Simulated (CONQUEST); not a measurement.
Single-point calculation at one volume of an equation of state, with input and output: YSb

- system: YSb (Fm-3m, 4 atoms in the cell)
- method: Kohn-Sham DFT of a periodic cell, PBE, PseudoDojo NC PBE, no spin polarisation (CONQUEST 1.3)

The structure derives from an entry of the Crystallography Open Database. It belongs to a series of runs on one base structure; here: volume scaled by 1.02.

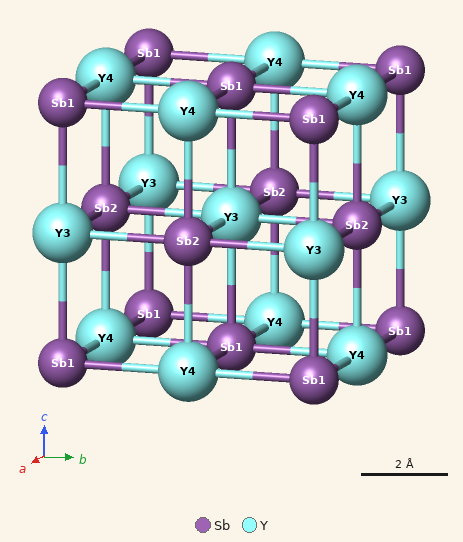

Figure 1. The input geometry (ball-and-stick view of the cell 2 times as large as that of the calculation, set on its symmetry axes, seen slightly off an axis; atoms are numbered from 1 in the order of the input).

Input file:
```
IO.Title YSb
IO.Coordinates coords.dat
IO.FractionalAtomicCoords T
IO.Iprint 2
IO.Iprint_init 1
General.NumberOfSpecies 2
General.PseudopotentialType hamann
AtomMove.TypeOfRun static
AtomMove.FullStress T
Grid.PointsAlongX 48
Grid.PointsAlongY 48
Grid.PointsAlongZ 60
DM.SolutionMethod diagon
Diag.MPMesh T
Diag.GammaCentred T
Diag.MPMeshX 6
Diag.MPMeshY 6
Diag.MPMeshZ 5
Diag.kT 0.00183747
minE.SCTolerance 1e-6
SC.MaxIters 100
IO.AtomChargeOutput T
%block ChemicalSpeciesLabel
1 121.750 Sb
2 88.910 Y
%endblock
```

Run on 1 thread of Intel Xeon (Sapphire Rapids), 192 GiB of memory available, shared host.

Run as:
```bash
Conquest
```

Output:
```
Simulation cell dimensions:     8.3261 a0 x     8.3261 a0 x    11.7749 a0

      Atomic coordinates (a0)
         Atom         X         Y         Z  Species
            1    0.0000    0.0000    0.0000        1
            2    4.1630    4.1630    5.8874        1
            3    0.0000    0.0000    5.8874        2
            4    4.1630    4.1630    0.0000        2

         Monkhorst-Pack mesh:   6 x   6 x   5 gamma-centred
        This calculation includes non-local pseudopotentials,
         with a maximum core radius of      8.94382930

    Job title: YSb
    Job to be run: static calculation

    Ground state search:
      Support functions represented with PAO basis
      1:1 PAO to SF mapping
      Non-spin-polarised electrons
      Solving for the K matrix using diagonalisation
      Using Fermi-Dirac smearing

    Integration grid size:     48 x   48 x   60

    Integration grid spacing:  0.173 a0 x 0.173 a0 x 0.196 a0

    Number of species:  2
    --------------------------------------------------------
    |   #  mass (au)  Charge (e)  SF Rad (a0)  NSF  Label  |
    --------------------------------------------------------
    |   1    121.750      15.000        7.654   18  Sb     |
    |   2     88.910      11.000        9.224   19  Y      |
    --------------------------------------------------------
          SCF tolerance:                 0.00000100
          SCF iterations:               100

    The functional used will be GGA PBE96

           radial cut-off to be used is taken to be max PAO cut-off radius for this species:    7.435009

           greatest ang. mom. for making density from PAOs:  2

           radial cut-off to be used is taken to be max PAO cut-off radius for this species:    8.943829

           greatest ang. mom. for making density from PAOs:  2
    Minimum blocs/proc is     2160. Maximum blocs/proc is     2160
    set_atom_dens: In set_atomic_density, electrons :      52.000000000000
 matrix_size & matrix_size_padH =           74          74

    Screened ion int: energy:    -195.164699614638 Ha

    new_SC_potl: Starting.  Tolerance:  0.10000E-05

    PulayMixSC: Starting Pulay mixing, A_up =  0.500 A_dn =  0.500
    PulayMixSC: Spin non-polarised calculation.
          Harris-Foulkes Energy            :      -263.657523268464274 Ha
          GroundState Energy (E-(1/2)TS)   :      -263.657584039845233 Ha
          Free Energy (E-TS)               :      -263.657644811226248 Ha
          DFT Total Energy                 :      -263.626394865861187 Ha
          Total number of electrons        :        51.999999999997087
    PulayMixSC: Pulay iteration     1 residual:              0.14580E-02
          Harris-Foulkes Energy            :      -263.643825814195111 Ha
          GroundState Energy (E-(1/2)TS)   :      -263.643919547849180 Ha
          Free Energy (E-TS)               :      -263.644013281503305 Ha
          DFT Total Energy                 :      -263.642303461382426 Ha
          Total number of electrons        :        52.000052283803399
    PulayMixSC: Pulay iteration     2 residual:              0.50815E-03
          Harris-Foulkes Energy            :      -263.643324855315541 Ha
          GroundState Energy (E-(1/2)TS)   :      -263.643406627645675 Ha
          Free Energy (E-TS)               :      -263.643488399975809 Ha
          DFT Total Energy                 :      -263.643293235806254 Ha
          Total number of electrons        :        52.000081345259659
    PulayMixSC: Pulay iteration     3 residual:              0.21709E-03
          Harris-Foulkes Energy            :      -263.643381551815708 Ha
          GroundState Energy (E-(1/2)TS)   :      -263.643466031225216 Ha
          Free Energy (E-TS)               :      -263.643550510634725 Ha
          DFT Total Energy                 :      -263.643380499089517 Ha
          Total number of electrons        :        52.000103276205685
    PulayMixSC: Pulay iteration     4 residual:              0.56410E-04
          Harris-Foulkes Energy            :      -263.643387492875490 Ha
          GroundState Energy (E-(1/2)TS)   :      -263.643471119494507 Ha
          Free Energy (E-TS)               :      -263.643554746113580 Ha
          DFT Total Energy                 :      -263.643386962216027 Ha
          Total number of electrons        :        52.000106189643155
    PulayMixSC: Pulay iteration     5 residual:              0.48422E-05
          Harris-Foulkes Energy            :      -263.643386837133505 Ha
          GroundState Energy (E-(1/2)TS)   :      -263.643470643599699 Ha
          Free Energy (E-TS)               :      -263.643554450065892 Ha
          DFT Total Energy                 :      -263.643386779011109 Ha
          Total number of electrons        :        52.000107562422372
    PulayMixSC: Pulay iteration     6 residual:              0.16949E-05
          Harris-Foulkes Energy            :      -263.643387072007613 Ha
          GroundState Energy (E-(1/2)TS)   :      -263.643470809116025 Ha
          Free Energy (E-TS)               :      -263.643554546224493 Ha
          DFT Total Energy                 :      -263.643387072046949 Ha
          Total number of electrons        :        52.000107832767526
    PulayMixSC: Pulay iteration     7 residual:              0.81131E-07
    PulayMixSC: Reached SCF tolerance of  0.81131E-07 after      7 iterations
      | Number of electrons      =        52.000108
      |* band energy as 2Tr[K.H] =       -49.491684053953456 Ha
      |  screened ion-ion energy =      -195.164699614638437 Ha
      |  Ha correction           =         0.566206575919698 Ha
      |  XC correction           =       -19.553210021691580 Ha
      | GS Energy as E-(1/2)TS   =      -263.643470809116025 Ha
      | Free Energy as E-TS      =      -263.643554546224493 Ha
      |* Harris-Foulkes energy   =      -263.643387072007613 Ha
      |* DFT total energy        =      -263.643387072046949 Ha
      |  estimated accuracy      =         0.000000000039336 Ha

    force: Forces on atoms (Ha/a0)
    force:  Atom   X              Y              Z
    force:     1   0.0000000000   0.0000000000  -0.0000000000
    force:     2   0.0000000000   0.0000000000  -0.0000000000
    force:     3   0.0000000000   0.0000000000   0.0000000000
    force:     4   0.0000000000   0.0000000000  -0.0000000000

    force: Maximum force :        0.00000000(Ha/a0) on atom         2 in z direction
    force: Force Residual:        0.00000000 Ha/a0
    force: Total stress:          1.03164687     0.00000000     0.00000000 GPa
                             0.00000000     1.03164687     0.00000000
                             0.00000000     0.00000000     0.80748800
    force: Average pressure:     -0.95692725 GPa

    force: Finished force
    get_E_and_F: Change in energy during last step of electronic optimisation: -0.23487E-06

    BIBLIOGRAPHY: Please consider citing the following references in the conquest.bib file

    CONQUEST:         Bowler2002pt, Miyazaki2004, Nakata2020
    Basis:            Bowler2019
    DM:               Bowler:2006xr
    Pseudopotentials: Hamann2013, Bowler2019
    XC functional:    Perdew1996
```

File coords.dat:
```
    8.3260927062     0.0000000000     0.0000000000
    0.0000000000     8.3260927062     0.0000000000
    0.0000000000     0.0000000000    11.7748732255
4
  0.0000000000   0.0000000000   0.0000000000 1 T T T
  0.5000000000   0.5000000000   0.5000000000 1 T T T
  0.0000000000   0.0000000000   0.5000000000 2 T T T
  0.5000000000   0.5000000000   0.0000000000 2 T T T
```

Key numbers:

| quantity | value |
| --- | --- |
| outcome | converged |
| space group (tolerance 0.01 Å) | Fm-3m (225) |
| electrons treated | 52 |
| free energy | −7174.1066 eV |
| Fermi energy | −5.434 eV |
| gap on the k-point mesh | none (metallic) |
| pressure | −0.96 GPa |
| largest force (length of the vector) | under 0.001 eV/Å |
| wall time | 89 s |
| peak memory | 1.2 GiB |
